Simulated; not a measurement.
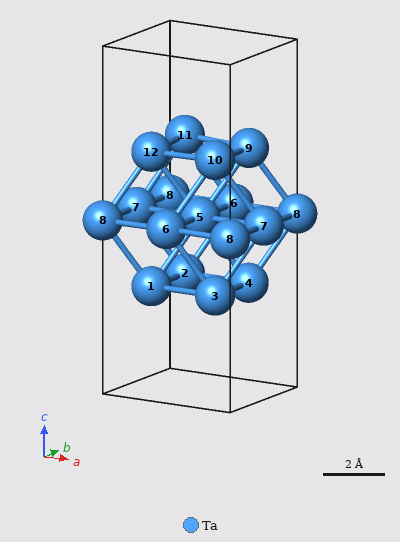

The structure (ball-and-stick view of the cell of the calculation, with the vacuum cut short, seen slightly off an axis; atoms are numbered from 1 in the order of the input). An atom can appear more than once, as a periodic image. Near neighbours in the periodic cell (some may lie outside the picture): Ta has 6 Ta at 2.78 to 2.88 Å; Ta has 8 Ta at 2.78 to 2.87 Å.

# Run report: Ta, single-point calculation

The run: single-point calculation of Ta (slab, 12 atoms in the cell). Method and program: DFT PBE+D3(BJ), scalar-relativistic, plane waves, PAW, no spin polarisation.

The structure derives from an entry of the Crystallography Open Database. It belongs to a series of runs on one base structure; here: the slab at its places in the relaxed adsorbed structure. Figures and captions count atoms from 1; the log counts them from 0 in places.

**Output**
```
Engine: dft, x86_64-unknown-linux-gnu
Pseudopotentials: kind: paw
Pseudopotential: Ta, paw, valence charge 13, recommended cutoff 420 eV (normal), Ta.paw
Functional definition: PBE
  parameter kappa = 0.804
  parameter beta = 0.06672455060314922
  exchange = pbe_x(kappa = kappa, mu = beta*pi^2/3)
  correlation = pbe_c(beta = beta)
Crystal: 12 atoms, lattice volume = 744.675 Å³
Basis set: ecut = 420 eV, 14541 PW (Γ), exchange–correlation on 80×80×360 points (8 copies of the dense FFT grid, shifted against one another)
Bands: 94, of which v1, the nominal top of the filled ones, is band 78 counted from 1 (77 counted from 0)
Symmetry: 1 space group operations
Space group: P1 (ITA 1), of the structure as read, at distance tolerance 9.1e-5 Å
k-points: 10 of 16 (time reversal used)
Non-local potential: Ta, projectors of the file, l = 0: 3, l = 1: 2, l = 2: 2, l = 3: 1
PAW form: soft (Blöchl's): semilocal exchange-correlation on the pseudo side does not see the compensation charge
PAW one-centre angular grid: Ta, 590 points (default); XC on 64 Gauss nodes
Initial density: superposition of atomic densities (neutral atoms: chi_scale 0, normalization atom), corrected by the library's trained network
Initial wavefunctions: pseudopotential atomic-orbital guess
Functional: x = pbe(κ = 0.804, μ = 0.2195149727645171), c = pbe(β = 0.06672455060314922)
SCF iter   1: F=—  HF=-119183.098149 eV  |F-HF|=—  |Δ(HF+E_count)|=         —  Δρ=3.68e-3  dr2=4.84e-1  ethr=1.77e-3  p=0.002 e·Å  D=4.73e-4 V/Å  ΔV_dip=-0.01 eV  dr2_dipole=1.29e-3  V_vac-E_F(+/−)=4.81/4.82 eV  ⟨swp⟩=11.6  Hψ=4905  notcnv=0
efield: sawtooth ramp at fractional position 0.9027 (placed from the atoms, in the widest stretch of the axis that holds none; the zero of the levels goes with the place), width 0.0400; the density the first Hamiltonian is built on has a dipole p = 0.002 e·Å; the dipole correction subtracts the counter field D = 4.73e-4 V/Å, which shifts the + side's vacuum level by -0.01 eV against the − side's; the planar-averaged density in the ramp window peaks in size at 3.7e-6 e/Å³
preconditioner: auto → LDOS  [metal: Δε(μ)=0.027 eV  Ē_g=3.592 eV  σ=0.100 eV  W_gap=0.15  n_scr=108 (ndim 8)  ℏωp=10.5 eV  f_vac=0.626  D(μ)=15.98/eV (n_scr^D=94)  β→1.0]
SCF iter   2: F=—  HF=-119183.069183 eV  |F-HF|=—  |Δ(HF+E_count)|=   2.90e-2  Δρ=1.34e-3  dr2=2.61e-2  ethr=3.10e-4  p=0.005 e·Å  D=1.33e-3 V/Å  ΔV_dip=-0.03 eV  dr2_dipole=5.99e-4  V_vac-E_F(+/−)=4.69/4.73 eV  ⟨swp⟩=2.2  Hψ=1377  notcnv=0  defer=30
SCF iter   3: F=—  HF=-119183.070047 eV  |F-HF|=—  |Δ(HF+E_count)|=   8.64e-4  Δρ=3.73e-4  dr2=4.84e-3  ethr=1.68e-5  p=0.003 e·Å  D=6.96e-4 V/Å  ΔV_dip=-0.02 eV  dr2_dipole=1.29e-6  V_vac-E_F(+/−)=4.74/4.76 eV  ⟨swp⟩=2.5  Hψ=1565  notcnv=0  defer=30
SCF iter   4: F=—  HF=-119183.070092 eV  |F-HF|=—  |Δ(HF+E_count)|=   4.52e-5  Δρ=1.51e-4  dr2=2.31e-4  ethr=3.10e-6  p=0.004 e·Å  D=8.95e-4 V/Å  ΔV_dip=-0.02 eV  dr2_dipole=9.40e-6  V_vac-E_F(+/−)=4.74/4.76 eV  ⟨swp⟩=2.0  Hψ=1231  notcnv=0  defer=30
SCF iter   5: F=—  HF=-119183.070107 eV  |F-HF|=—  |Δ(HF+E_count)|=   1.46e-5  Δρ=5.08e-5  dr2=2.13e-5  ethr=1.48e-7  p=0.004 e·Å  D=8.77e-4 V/Å  ΔV_dip=-0.02 eV  dr2_dipole=3.15e-7  V_vac-E_F(+/−)=4.74/4.76 eV  ⟨swp⟩=2.9  Hψ=1694  notcnv=0  defer=30
SCF iter   6: F=—  HF=-119183.070129 eV  |F-HF|=—  |Δ(HF+E_count)|=   2.24e-5  Δρ=1.71e-5  dr2=4.95e-6  ethr=1.36e-8  p=0.004 e·Å  D=9.07e-4 V/Å  ΔV_dip=-0.02 eV  dr2_dipole=4.85e-8  V_vac-E_F(+/−)=4.74/4.76 eV  ⟨swp⟩=2.0  Hψ=1550  notcnv=0  defer=28
SCF iter   7: F=—  HF=-119183.070130 eV  |F-HF|=—  |Δ(HF+E_count)|=   1.20e-6  Δρ=3.90e-6  dr2=2.04e-7  ethr=3.17e-9  p=0.004 e·Å  D=9.11e-4 V/Å  ΔV_dip=-0.02 eV  dr2_dipole=1.63e-9  V_vac-E_F(+/−)=4.74/4.76 eV  ⟨swp⟩=2.8  Hψ=1770  notcnv=0  defer=28
SCF iter   8: F=-119183.070130 eV  HF=-119183.070130 eV  |F-HF|=6.87e-8  |Δ(HF+E_count)|=   2.39e-7  Δρ=1.32e-6  dr2=2.94e-8  ethr=6.41e-11  p=0.004 e·Å  D=9.20e-4 V/Å  ΔV_dip=-0.02 eV  dr2_dipole=1.73e-10  V_vac-E_F(+/−)=4.74/4.76 eV  ⟨swp⟩=17.2  Hψ=4566  notcnv=0
SCF 1 converged in 8 iterations: F = -119183.070130 eV  dr2 = 2.94e-8
  greatest PAW one-centre occupation: 1.000 electrons in one spin orbital (limit 2), on the Ta atom at site 9 (counted from 0), in its partial waves of l = 0
```

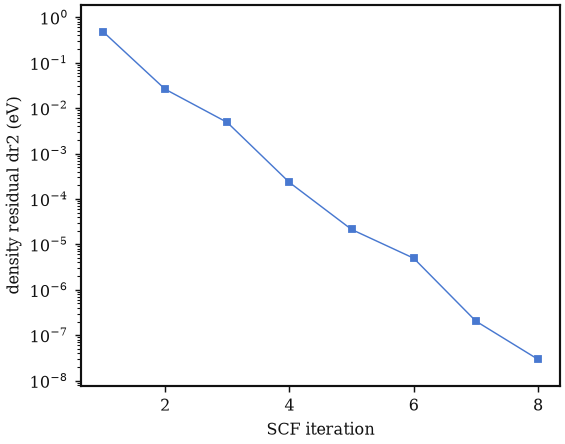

Convergence of the self-consistent field: density residual dr2 against the SCF iteration. The residual falls at every step.

```
SCF converged after 8 iterations
Free energy (F): -119183.070130 eV
Harris-Foulkes:  -119183.070130 eV  (|F-HF|=6.87e-8)
Internal energy: -119182.989490 eV  (E = F + TS)
E sigma→0 (E₀):  -119183.029810 eV
Entropy (-TS):   -0.080641 eV (-6.720 meV/atom)
Fermi energy:    2.231144 eV
Dipole field:    D = 0.000929 V/Å  (p = 0.003822 e·Å, saw-weighted, corrected)
Work function:   Φ+ = 4.7383 eV   Φ− = 4.7609 eV
Levels:          The Fermi level and band energies are counted from a zero that moves with the ramp; work functions are not
--- Per-component energies (eV) ---
  E_band       = -3830.210500
  E_kinetic    = 4377.492582
  E_local      = -162601.399698  (includes V_loc(G=0)·N_el)
  E_nonlocal   = 182.800665
  E_hartree    = 78999.167772
  E_xc         = -2610.284157
  E_vxc        = -2433.584521  (∫ρ·V_xc dr)
  E_paw        = -100758.883123  (= ΣΔE_a)
  E_vpaw       = -1353.913512  (= ΣTr[D̂ρ^β])
  E_aug_tail   = 0.001837  (compensation charges beyond the density's cutoff)
  E_efield     = 0.000002  (sawtooth field / dipole correction)
  E_vefield    = 0.006385  (∫n·V_field dr)
  E_ewald      = 63233.244390
  E_disp       = -5.129760  (pairwise vdW)
  E_smearing   = -0.080641  (= −TS)
  E_closure    = 0.000000  (closes the sum)
  Σ components = -119183.070130   (vs F -119183.070130, Δ=0.00e0)
--- Forces (eV/Å), atoms counted from 1 ---
  atom   1  Ta    -0.02937933     0.02064833     0.01678115
  atom   2  Ta     0.01851966    -0.01487342     0.05904655
  atom   3  Ta     0.02545276    -0.01700132    -0.11978235
  atom   4  Ta    -0.02945683     0.02124745     0.03054087
  atom   5  Ta     0.01623244    -0.01247918    -0.03184079
  atom   6  Ta     0.00465155    -0.03818857     0.04943102
  atom   7  Ta     0.04151932    -0.01288428     0.05250824
  atom   8  Ta    -0.03909955     0.04474449    -0.00376078
  atom   9  Ta    -0.03561876     0.03827043     0.19600591
  atom  10  Ta     0.01963926    -0.03120424     0.12000879
  atom  11  Ta     0.03647180    -0.02551351    -0.65281518
  atom  12  Ta    -0.02893405     0.02723402     0.28392693
  max |Σ_I F_I| component: 5.03e-5 eV/Å
--- Band table (eV; the first three rows and the last of 10) ---
  k-point 0: bands = ["-65.2578", "-65.2264", "-65.1743", "-65.1655", "-65.1554", "-65.1326", "-65.1174", "-65.1027", "-64.8952", "-64.8604", "-64.8100", "-64.7776", "-32.2778", "-32.2639", "-32.2632", "-32.2229", "-32.1844", "-32.1709", "-32.1631", "-32.1502", "-32.1458", "-31.9173", "-31.8933", "-31.8870", "-31.8709", "-31.8006", "-31.7783", "-31.7623", "-31.7051", "-31.5579", "-31.5298", "-31.4501", "-31.4401", "-31.4169", "-31.3920", "-31.3489", "-31.2798", "-31.2656", "-31.2094", "-31.1498", "-31.1459", "-31.1454", "-31.1273", "-31.1048", "-30.9789", "-30.9728", "-30.9602", "-30.9226", "-5.1888", "-3.4871", "-2.4606", "-1.9439", "-1.9272", "-1.7976", "-1.7883", "-1.7631", "-1.4897", "-1.3155", "-0.8918", "-0.8734", "-0.8684", "0.4955", "0.6287", "0.6314", "0.6333", "0.6598", "0.6755", "0.7269", "0.7419", "1.0932", "1.4187", "1.7467", "1.8839", "1.9821", "1.9888", "2.4353", "2.7214", "2.7754", "2.7878", "3.3442", "3.3547", "3.4425", "3.4557", "3.8771", "3.8867", "4.0806", "4.8268", "4.8652", "4.8789", "5.0658", "5.4839", "5.5596", "5.6432", "5.7121"]
  k-point 1: bands = ["-65.2532", "-65.2169", "-65.1725", "-65.1715", "-65.1527", "-65.1346", "-65.1236", "-65.1075", "-64.8882", "-64.8618", "-64.8091", "-64.7840", "-32.2325", "-32.1910", "-32.1822", "-32.1703", "-32.1379", "-32.1265", "-32.1134", "-32.0965", "-32.0201", "-31.9273", "-31.9212", "-31.9017", "-31.8417", "-31.7962", "-31.7911", "-31.7599", "-31.7260", "-31.5784", "-31.5105", "-31.4885", "-31.4830", "-31.4795", "-31.3910", "-31.3689", "-31.3555", "-31.2699", "-31.2112", "-31.2021", "-31.1890", "-31.1762", "-31.1269", "-31.1141", "-31.0700", "-31.0642", "-30.9686", "-30.9538", "-4.6884", "-3.0077", "-2.2710", "-1.9472", "-1.7233", "-1.5304", "-1.4383", "-1.3706", "-1.1013", "-1.0854", "-0.8143", "-0.4163", "-0.2917", "0.5067", "0.5806", "0.6959", "0.7534", "0.7723", "0.8406", "0.8659", "1.0047", "1.1110", "1.4480", "1.5479", "1.6085", "1.7042", "1.7571", "2.1210", "2.2652", "2.2926", "2.6811", "2.7759", "2.8000", "2.8608", "2.9365", "3.1183", "3.5485", "3.8733", "3.9942", "4.0929", "4.7669", "4.8801", "5.1936", "5.2964", "5.4016", "5.4758"]
  k-point 2: bands = ["-65.2482", "-65.1942", "-65.1939", "-65.1709", "-65.1387", "-65.1386", "-65.1348", "-65.1135", "-64.8738", "-64.8713", "-64.8028", "-64.7952", "-32.1473", "-32.1415", "-32.1080", "-32.0996", "-32.0953", "-32.0891", "-32.0267", "-32.0230", "-31.9694", "-31.9595", "-31.8533", "-31.8504", "-31.7750", "-31.7578", "-31.7379", "-31.7321", "-31.6880", "-31.6813", "-31.6500", "-31.6462", "-31.5837", "-31.5683", "-31.3733", "-31.3504", "-31.2987", "-31.2952", "-31.2654", "-31.2511", "-31.2309", "-31.2252", "-31.1919", "-31.1839", "-31.1221", "-31.1153", "-30.9673", "-30.9642", "-3.4514", "-3.4447", "-2.0458", "-2.0444", "-0.9447", "-0.9299", "-0.9202", "-0.8990", "-0.7955", "-0.7857", "-0.2196", "-0.1916", "0.4187", "0.4461", "0.4635", "0.4835", "0.6407", "0.7340", "0.7950", "0.8051", "1.2261", "1.2297", "1.5100", "1.5421", "1.5603", "1.5687", "1.7192", "1.7354", "1.8175", "1.8231", "2.0003", "2.0042", "2.3617", "2.4470", "2.5736", "2.6769", "3.6206", "3.6483", "3.9280", "3.9742", "4.0620", "4.1099", "4.1452", "4.2719", "5.2265", "5.2512"]
  k-point 9: bands = ["-65.2418", "-65.1771", "-65.1675", "-65.1656", "-65.1555", "-65.1519", "-65.1422", "-65.1315", "-64.8637", "-64.8594", "-64.8150", "-64.8054", "-32.0827", "-32.0645", "-32.0270", "-32.0132", "-32.0108", "-31.9977", "-31.8567", "-31.8150", "-31.8030", "-31.7916", "-31.7857", "-31.7632", "-31.7504", "-31.6994", "-31.6915", "-31.6874", "-31.6803", "-31.6674", "-31.6647", "-31.6433", "-31.6420", "-31.6396", "-31.5815", "-31.5520", "-31.4375", "-31.4314", "-31.4050", "-31.3968", "-31.2913", "-31.2350", "-31.2141", "-31.2001", "-31.1842", "-31.1697", "-31.1570", "-31.1250", "-2.9133", "-2.8880", "-1.3984", "-1.3722", "-1.3682", "-1.3396", "-0.7266", "-0.6789", "-0.3621", "-0.3592", "0.5031", "0.5691", "0.5836", "0.6190", "0.6542", "0.7295", "0.7971", "0.8360", "0.9802", "0.9957", "1.2829", "1.3818", "1.3940", "1.4983", "1.9548", "1.9630", "2.0469", "2.0655", "2.1415", "2.1670", "2.2272", "2.2689", "2.3864", "2.4163", "2.6607", "2.8965", "3.0838", "3.2069", "3.2377", "3.3279", "3.9894", "4.0156", "4.0699", "4.2446", "4.3230", "4.3367"]
```

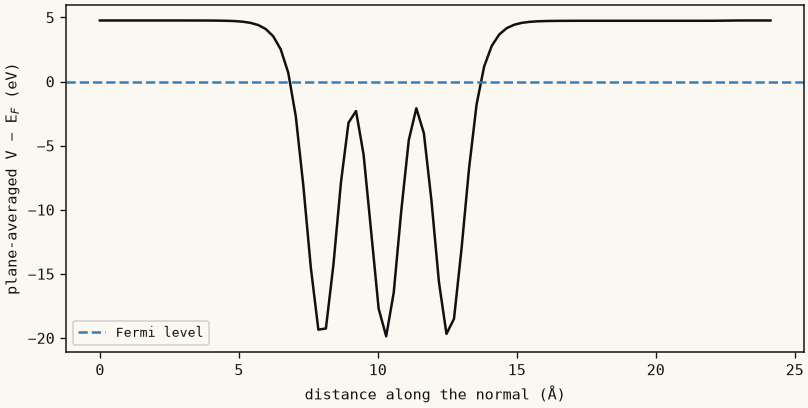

Plane average of the electrostatic potential energy of an electron across the cell, from the Fermi level. The vacuum level lies 4.74 eV above the Fermi level on the upper side and 4.76 eV on the lower.

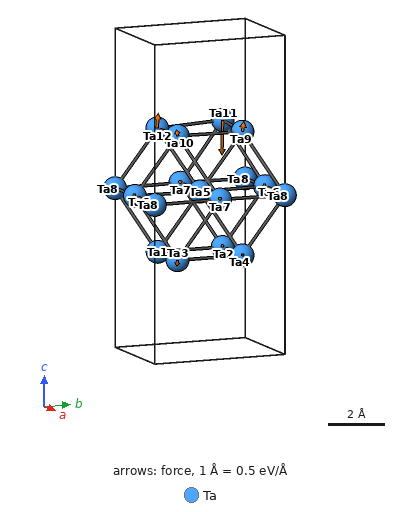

Forces on the atoms as orange arrows (ball-and-stick view of the cell of the calculation, with the vacuum cut short, seen slightly off an axis; atoms are numbered from 1 in the order of the input); the smallest are left out. The largest act on Ta11 (0.65 eV/Å); Ta12 (0.29 eV/Å); Ta9 (0.20 eV/Å). The geometry is not a stationary point of this energy.

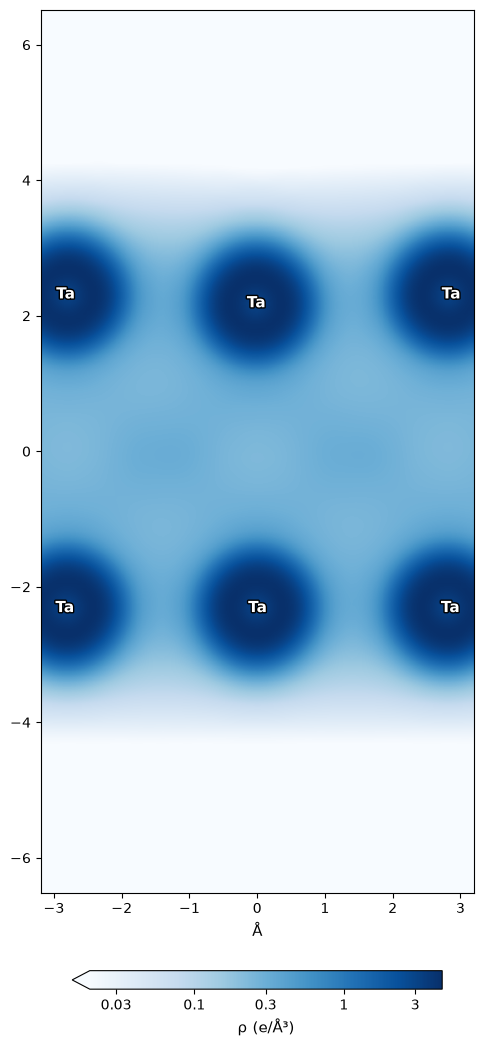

Valence charge density (pseudo) on the (100) plane of the calculation cell, a cut from vacuum to vacuum. Atoms in the plane: Ta. Ta–Ta (2.82 Å): the density is about 0.34 e/Å³ at the midpoint. Ta–Ta (2.84 Å): ρ is about 0.33 e/Å³ halfway. The density dies away to nearly zero in the vacuum. Core electrons are frozen (PAW), so the fields are smoothed inside the atomic spheres.

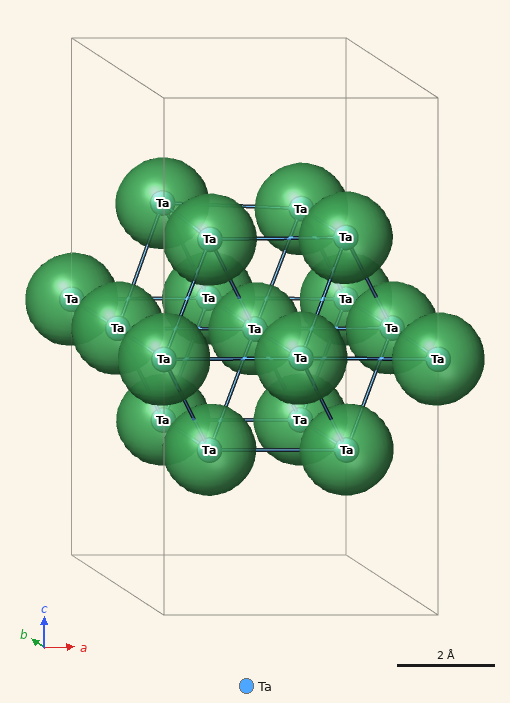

Isosurface of the valence pseudo-density at 0.8 e/Å³ (green), seen slightly off an axis. Sticks mark near contacts. At this value the density breaks into separate islands; it holds about 65 % of the electrons treated as valence (semicore included). It is pinched off along the Ta–Ta (2.78 Å), Ta–Ta (2.82 Å) and Ta–Ta (2.86 Å) contacts. On the grid the lowest density along these lines, outside the cores, is 0.36 e/Å³ (Ta–Ta, 2.78 Å), 0.34 e/Å³ (Ta–Ta, 2.82 Å) and 0.32 e/Å³ (Ta–Ta, 2.86 Å).

This output came from the following input.

**Input**
```yaml
crystal:
  lattice:
    - [5.6896945747, 0.0, 0.0]
    - [-1.8965648582, 5.3642954889, 0.0]
    - [0.0, 0.0, 24.3986161668]
  atoms:
    - { symbol: Ta, position: [0.25, 0.25, 0.3278874484] }
    - { symbol: Ta, position: [0.25, 0.75, 0.3278874484] }
    - { symbol: Ta, position: [0.75, 0.25, 0.3278874484] }
    - { symbol: Ta, position: [0.75, 0.75, 0.3278874484] }
    - { symbol: Ta, position: [0.4999497642, 0.5003073712, 0.4205465084] }
    - { symbol: Ta, position: [0.4991409228, -0.0002559141, 0.4213219318] }
    - { symbol: Ta, position: [0.0003448493, 0.5009633485, 0.4212742174] }
    - { symbol: Ta, position: [-8.2179e-06, -0.0005283514, 0.4203678285] }
    - { symbol: Ta, position: [0.7527556233, 0.748917844, 0.5127200887] }
    - { symbol: Ta, position: [0.7480754568, 0.2527323375, 0.513559757] }
    - { symbol: Ta, position: [0.2479094156, 0.7514262617, 0.517590227] }
    - { symbol: Ta, position: [0.2509027733, 0.2469480359, 0.5122735621] }
basis:
  ecutwfc: 420
kpoints:
  mp_grid: { grid: [4, 4, 1] }
hamiltonian:
  xc: pbe
  dispersion: d3bj
scf:
  occupations: { method: gaussian, width: 0.1 }
output:
  forces: true
  eigenvalues: true
  write_density: true
  volumetric_format: npy
efield:
  axis: 3
  dipole_correction: true
  ramp_width: 0.04
```

Launched with:
```bash
dft run input.yaml --threads 4 --pin off --max-ram 10240MiB --backend cpu --events-out ev --progress --plain --runs-dir out
```

**Summary**

| quantity | value |
| --- | --- |
| outcome | converged |
| electrons treated | 156 |
| free energy | −119183.0701 eV |
| work function, top face | 4.74 eV |
| work function, bottom face | 4.76 eV |
| Fermi energy | 2.231 eV |
| gap on the k-point mesh | none (metallic) |
| work function (upper face) | 4.74 eV |
| largest force (length of the vector) | 0.654 eV/Å |
| hardware | 4 threads of Intel Xeon (Granite Rapids), 32 GiB of memory available, shared host |
| wall time | 7.9 s (CPU time 30 s) |
| peak memory | 1.7 GiB |

**Notes**

Spin–orbit coupling is left out, which matters for Ta.
